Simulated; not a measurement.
# H3S+ (quintet): correlated methods under varied settings

Aim: run H3S+ (quintet) at one geometry under a spread of methods and options, and see what each costs and gives.

The runs use an electronic-structure code, Gaussian basis; the settings change from run to run.

16 further runs of the same task are left out: 7 that didn't finish, 9 set aside as unsound or not needed. Runs told in other sessions of the task aren't counted.

## Step 1: What is computed

The geometry is a PBE0/def2-TZVP stationary point (not a proven minimum) of the parent state, kept for this charge and spin.

4 atoms, charge 1, spin multiplicity 5.

Atoms are counted from 1 here; the program's logs count them from 0.

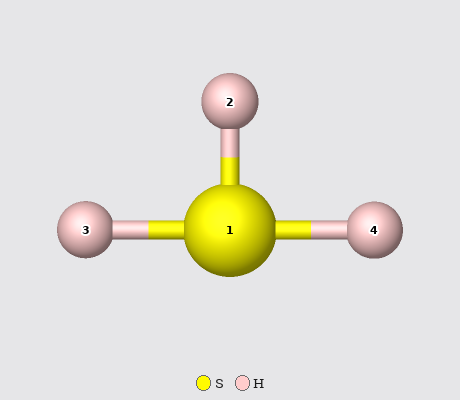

The structure; sulfur yellow, hydrogen pink; atoms are numbered from 1 in the order of the file.

## Step 2: HF (ROHF)/def2-SVPD

in.yaml reads:

```yaml
crystal:
  periodic: [false, false, false]
  atoms:
    - {symbol: S, position_ang: [0.000000, -0.039104, 0.000000]}
    - {symbol: H, position_ang: [0.000000, 1.318376, 0.000000]}
    - {symbol: H, position_ang: [0.000000, -0.037193, 1.520127]}
    - {symbol: H, position_ang: [0.000000, -0.037193, -1.520127]}
basis:
  gaussian: {orbitals: def2-SVPD}
total_charge: 1
magnetization: {spin_polarized: false, initial_magnetization: 4}
hamiltonian: {xc: hf}
output: {forces: true, orbitals: {seedname: orbitals}}
```

Command:

```bash
$ dft run in.yaml --threads 1 --pin off --events-out ev --progress --plain --max-ram 2393MiB
```

What it wrote:

```text
Functional definition: HF
  name "HF"
  cite "Fock, Z. Phys. 61, 126 (1930) doi:10.1007/BF01340294"
  parent pbe
  exchange = exact_x
  correlation = 0
488 factors; integrals over basis functions are off by at most 1.3e-3 eV
mean field evaluation 1: about -10838.8958 eV, gradient 9.5e0 eV
mean field evaluation 2: about -10838.9036 eV, gradient 9.5e0 eV
mean field evaluation 4: about -10839.9120 eV, gradient 1.1e0 eV
mean field evaluation 8: about -10839.9291 eV, gradient 1.2e-1 eV
mean field evaluation 16: about -10830.4017 eV, gradient 2.1e1 eV
mean field evaluation 32: about -10838.1696 eV, gradient 8.7e0 eV
mean field -10839.92939002 eV, -398.3600575153 hartree, gradient 2.5e-5 eV, S^2 6.000000; 0 other end points of the search recorded, 0 dependent functions left out
the calculation of the forces begins
reference -10839.92939002 eV, -398.3600575153 hartree; 11, 7 occupied and 40, 44 virtual orbitals, 488 factors
Total energy: -10839.92939002 eV, -398.3600575153 hartree
Atom 0 at     0.000000    -0.039104     0.000000 Å, force     0.000000   -14.471700    -0.000000 eV/Å
Atom 1 at     0.000000     1.318376     0.000000 Å, force    -0.000000    13.607705     0.000000 eV/Å
Atom 2 at     0.000000    -0.037193     1.520127 Å, force    -0.000000     0.431998     0.078222 eV/Å
Atom 3 at     0.000000    -0.037193    -1.520127 Å, force    -0.000000     0.431998    -0.078222 eV/Å
Dipole moment:     0.000000    -0.056996    -0.000000 e Å
```

It took 0.42 s on 1 thread of Arm Neoverse V1, shared host.

## Step 3: HF (ROHF)/def2-SVP

in.yaml, as its differences from that of step 2:

```diff
@@ -8,6 +8,7 @@
 basis:
-  gaussian: {orbitals: def2-SVPD}
+  gaussian: {orbitals: def2-SVP}
 total_charge: 1
 magnetization: {spin_polarized: false, initial_magnetization: 4}
-hamiltonian: {xc: hf}
-output: {forces: true, orbitals: {seedname: orbitals}}
+hamiltonian: {xc: hf, pseudopotentials: {relativity: none}}
+scf: {lower_state_search: off}
+output: {orbitals: {seedname: orbitals}}
```

The command is unchanged.

What it wrote:

```text
Functional definition: HF
  name "HF"
  cite "Fock, Z. Phys. 61, 126 (1930) doi:10.1007/BF01340294"
  parent pbe
  exchange = exact_x
  correlation = 0
these checks for a lower state are left out or cut short: stability, starts, cluster_reference, orbital_swaps, neighbouring_geometries, increment
317 factors; integrals over basis functions are off by at most 1.5e-3 eV
mean field evaluation 1: about -10838.7232 eV, gradient 9.6e0 eV
mean field evaluation 2: about -10838.7336 eV, gradient 9.6e0 eV
mean field evaluation 4: about -10839.5799 eV, gradient 8.8e-1 eV
mean field evaluation 8: about -10839.5911 eV, gradient 1.4e-3 eV
mean field -10839.59112247 eV, -398.3476264120 hartree, gradient 2.7e-6 eV, S^2 6.000000; 0 other end points of the search recorded, 0 dependent functions left out
reference -10839.59112247 eV, -398.3476264120 hartree; 11, 7 occupied and 22, 26 virtual orbitals, 317 factors
Total energy: -10839.59112247 eV, -398.3476264120 hartree
Checks for a lower state left out: stability, starts, cluster_reference, orbital_swaps, neighbouring_geometries, increment
```

It took 0.09 s on 1 thread of Arm Neoverse V1, shared host.

## Step 4: BCCD on ROHF/6-31G

in.yaml, as its differences from that of step 3:

```diff
@@ -8,7 +8,7 @@
 basis:
-  gaussian: {orbitals: def2-SVP}
+  gaussian: {orbitals: 6-31G}
 total_charge: 1
 magnetization: {spin_polarized: false, initial_magnetization: 4}
-hamiltonian: {xc: hf, pseudopotentials: {relativity: none}}
-scf: {lower_state_search: off}
-output: {orbitals: {seedname: orbitals}}
+hamiltonian: {pseudopotentials: {relativity: scalar}}
+correlation: {method: bccd, electrons: valence, diis_vectors: 1}
+accuracy: high
```

The command is unchanged.

What it wrote:

```text
Functional definition: HF
  name "HF"
  cite "Fock, Z. Phys. 61, 126 (1930) doi:10.1007/BF01340294"
  parent pbe
  exchange = exact_x
  correlation = 0
402 factors; integrals over basis functions are off by at most 3.7e-9 eV
mean field evaluation 1: about -10866.0819 eV, gradient 8.9e0 eV
mean field evaluation 2: about -10866.0977 eV, gradient 8.9e0 eV
mean field evaluation 4: about -10866.7489 eV, gradient 6.3e-1 eV
mean field evaluation 8: about -10866.7549 eV, gradient 1.7e-6 eV
mean field evaluation 16: about -10866.7288 eV, gradient 6.3e-1 eV
mean field evaluation 32: about -10865.3911 eV, gradient 5.6e-2 eV
mean field evaluation 64: about -10864.6645 eV, gradient 8.8e-1 eV
mean field -10866.75485189 eV, -399.3458750558 hartree, gradient 8.6e-9 eV, S^2 6.000000; 5 other end points of the search recorded, 0 dependent functions left out
determinant -10866.75485189 eV, -399.3458750558 hartree, with singles and doubles -10868.41293862 eV, -399.4068086192 hartree
determinant -10865.39116519 eV, -399.2957604941 hartree, with singles and doubles -10866.58757398 eV, -399.3397277060 hartree
determinant -10864.67431314 eV, -399.2694166671 hartree, with singles and doubles -10865.93929199 eV, -399.3159037825 hartree
determinant -10864.34478247 eV, -399.2573066384 hartree, with singles and doubles -10865.56706902 eV, -399.3022248406 hartree
5 core orbitals not correlated: weight in the atoms' cores, before any rotation towards them, 1.000 or more for the frozen orbitals, at most 0.000 for the correlated occupied ones
reference -10866.75485189 eV, -399.3458750558 hartree; 6, 2 occupied and 8, 12 virtual orbitals, 402 factors
second order -1.08256899 eV of doubles, -0.10464745 eV of singles
cycle   1  -1.66115115 eV  change   -3.1e-3 eV  update   3.7e-3
cycle   2  -1.65979253 eV  change    1.4e-3 eV  update   1.7e-3
cycle   3  -1.65897477 eV  change    8.2e-4 eV  update   1.1e-3
cycle   4  -1.65868471 eV  change    2.9e-4 eV  update   7.1e-4
cycle   5  -1.65851975 eV  change    1.6e-4 eV  update   5.7e-4
cycle   6  -1.65868950 eV  change   -1.7e-4 eV  update   3.4e-4
cycle   7  -1.65896970 eV  change   -2.8e-4 eV  update   1.9e-4
cycle   8  -1.65911385 eV  change   -1.4e-4 eV  update   9.7e-5
cycle   9  -1.65920328 eV  change   -8.9e-5 eV  update   6.4e-5
cycle  10  -1.65922593 eV  change   -2.3e-5 eV  update   4.9e-5
cycle  11  -1.65923959 eV  change   -1.4e-5 eV  update   4.2e-5
cycle  12  -1.65923504 eV  change    4.5e-6 eV  update   3.4e-5
cycle  13  -1.65921860 eV  change    1.6e-5 eV  update   2.7e-5
cycle  14  -1.65920568 eV  change    1.3e-5 eV  update   1.6e-5
cycle  15  -1.65919739 eV  change    8.3e-6 eV  update   9.4e-6
cycle  16  -1.65919589 eV  change    1.5e-6 eV  update   5.5e-6
cycle  17  -1.65919572 eV  change    1.7e-7 eV  update   4.1e-6
cycle  18  -1.65919620 eV  change   -4.8e-7 eV  update   3.3e-6
cycle  19  -1.65919740 eV  change   -1.2e-6 eV  update   2.9e-6
cycle  20  -1.65919807 eV  change   -6.7e-7 eV  update   2.2e-6
cycle  21  -1.65919894 eV  change   -8.7e-7 eV  update   1.7e-6
cycle  22  -1.65919911 eV  change   -1.7e-7 eV  update   9.4e-7
cycle  23  -1.65919907 eV  change    3.9e-8 eV  update   5.7e-7
cycle  24  -1.65919903 eV  change    4.3e-8 eV  update   3.6e-7
cycle  25  -1.65919883 eV  change    2.0e-7 eV  update   2.9e-7
cycle  26  -1.65919878 eV  change    5.5e-8 eV  update   2.3e-7
cycle  27  -1.65919879 eV  change   -1.3e-8 eV  update   2.0e-7
cycle  28  -1.65919876 eV  change    3.2e-8 eV  update   1.6e-7
cycle  29  -1.65919875 eV  change    5.8e-9 eV  update   1.0e-7
cycle  30  -1.65919872 eV  change    3.3e-8 eV  update   5.8e-8
cycle  31  -1.65919876 eV  change   -3.7e-8 eV  update   3.0e-8
cycle  32  -1.65919874 eV  change    1.4e-8 eV  update   2.0e-8
cycle  33  -1.65919872 eV  change    2.2e-8 eV  update   5.5e-8
cycle  34  -1.65919870 eV  change    2.3e-8 eV  update   2.6e-8
cycle  35  -1.65919868 eV  change    1.5e-8 eV  update   1.1e-8
cycle  36  -1.65919868 eV  change    5.5e-9 eV  update   4.1e-9
cycle  37  -1.65919868 eV  change   6.9e-10 eV  update   1.5e-9
cycle  38  -1.65919868 eV  change  -4.5e-10 eV  update  6.2e-10
cycle  39  -1.65919868 eV  change  -5.0e-10 eV  update  3.1e-10
Total energy: -10868.41405057 eV, -399.4068494826 hartree
Relativity: scalar
```

Run time: 0.72 s. Hardware: 1 thread of Arm Neoverse V1, shared host.

From the report: correlation -1.6592 eV; largest double amplitude 0.13.

## Step 5: CASCI(8,6)/6-31G

in.yaml, as its differences from that of step 4:

```diff
@@ -11,4 +11,3 @@
 magnetization: {spin_polarized: false, initial_magnetization: 4}
-hamiltonian: {pseudopotentials: {relativity: scalar}}
-correlation: {method: bccd, electrons: valence, diis_vectors: 1}
-accuracy: high
+correlation: {active_space: {window: {electrons: 8, orbitals: 6}, fixed_orbitals: true, states: [{multiplicity: 5, weights: [1, 0.5, 1]}], root: 0}}
+output: {forces: true}
```

Same command.

What it wrote:

```text
Functional definition: HF
  name "HF"
  cite "Fock, Z. Phys. 61, 126 (1930) doi:10.1007/BF01340294"
  parent pbe
  exchange = exact_x
  correlation = 0
388 factors; integrals over basis functions are off by at most 6.7e-8 eV
mean field evaluation 1: about -10839.7937 eV, gradient 8.9e0 eV
mean field evaluation 2: about -10839.8072 eV, gradient 8.9e0 eV
mean field evaluation 4: about -10840.4575 eV, gradient 6.3e-1 eV
mean field evaluation 8: about -10840.4636 eV, gradient 2.6e-6 eV
mean field evaluation 16: about -10838.4583 eV, gradient 9.2e0 eV
a density is far from that of the atoms, so the factors are made again for it
403 factors; integrals over basis functions are off by at most 2.3e-8 eV
mean field evaluation 32: about -10840.4629 eV, gradient 1.7e-1 eV
mean field -10840.46361760 eV, -398.3796900166 hartree, gradient 2.6e-6 eV, S^2 6.000000; 3 other end points of the search recorded, 0 dependent functions left out
reference -10840.46361760 eV, -398.3796900166 hartree; 11, 7 occupied and 8, 12 virtual orbitals, 403 factors
state -10840.46361760 eV, -398.3796900166 hartree
state -10837.68941896 eV, -398.2777400972 hartree
state -10835.49931595 eV, -398.1972552958 hartree
the calculation of the forces begins
Total energy: -10840.46361760 eV, -398.3796900166 hartree
Atom 0 at     0.000000    -0.039104     0.000000 Å, force    -0.000000   -16.725526     0.000000 eV/Å
Atom 1 at     0.000000     1.318376     0.000000 Å, force     0.000000    16.139411    -0.000000 eV/Å
Atom 2 at     0.000000    -0.037193     1.520127 Å, force    -0.000000     0.293057     1.345743 eV/Å
Atom 3 at     0.000000    -0.037193    -1.520127 Å, force     0.000000     0.293057    -1.345743 eV/Å
Dipole moment:    -0.000000    -0.209864    -0.000000 e Å
```

It took 0.36 s on 1 thread of Arm Neoverse V1, shared host.

From the report: 4 determinants; active occupations (of the averaged states) 2.00, 1.40, 1.40, 1.20, 1.00, 1.00. With so small a space the active step adds no correlation: the energy is the mean field's.

## Step 6: CASCI(6,5)/STO-3G

in.yaml reads:

```yaml
crystal:
  periodic: [false, false, false]
  atoms:
    - {symbol: S, position_ang: [0.000000, -0.039104, 0.000000]}
    - {symbol: H, position_ang: [0.000000, 1.318376, 0.000000]}
    - {symbol: H, position_ang: [0.000000, -0.037193, 1.520127]}
    - {symbol: H, position_ang: [0.000000, -0.037193, -1.520127]}
basis:
  gaussian: {orbitals: STO-3G}
total_charge: 1
magnetization: {spin_polarized: false, initial_magnetization: 4}
hamiltonian: {pseudopotentials: {relativity: none}}
correlation: {active_space: {window: {electrons: 6, orbitals: 5}, fixed_orbitals: true}}
```

Same command.

What it wrote:

```text
Functional definition: HF
  name "HF"
  cite "Fock, Z. Phys. 61, 126 (1930) doi:10.1007/BF01340294"
  parent pbe
  exchange = exact_x
  correlation = 0
130 factors; integrals over basis functions are off by at most 2.0e-5 eV
mean field evaluation 1: about -10722.4627 eV, gradient 5.4e0 eV
mean field evaluation 2: about -10722.5297 eV, gradient 5.3e0 eV
mean field evaluation 4: about -10722.8532 eV, gradient 1.4e-1 eV
mean field evaluation 8: about -10722.8534 eV, gradient 5.0e-7 eV
mean field evaluation 16: about -10710.2271 eV, gradient 9.9e0 eV
mean field evaluation 32: about -10722.1386 eV, gradient 3.8e0 eV
mean field -10722.85340401 eV, -394.0575943862 hartree, gradient 4.9e-7 eV, S^2 6.000000; 8 other end points of the search recorded, 0 dependent functions left out
reference -10722.85340401 eV, -394.0575943862 hartree; 11, 7 occupied and 1, 5 virtual orbitals, 130 factors
state -10722.85340401 eV, -394.0575943862 hartree
Total energy: -10722.85340401 eV, -394.0575943862 hartree
```

Run time: 0.09 s. Hardware: 1 thread of Arm Neoverse V1, shared host.

From the report: 1 determinant; active occupations 2.00, 1.00, 1.00, 1.00, 1.00. With so small a space the active step adds no correlation: the energy is the mean field's.

[end of part 1 of 2]
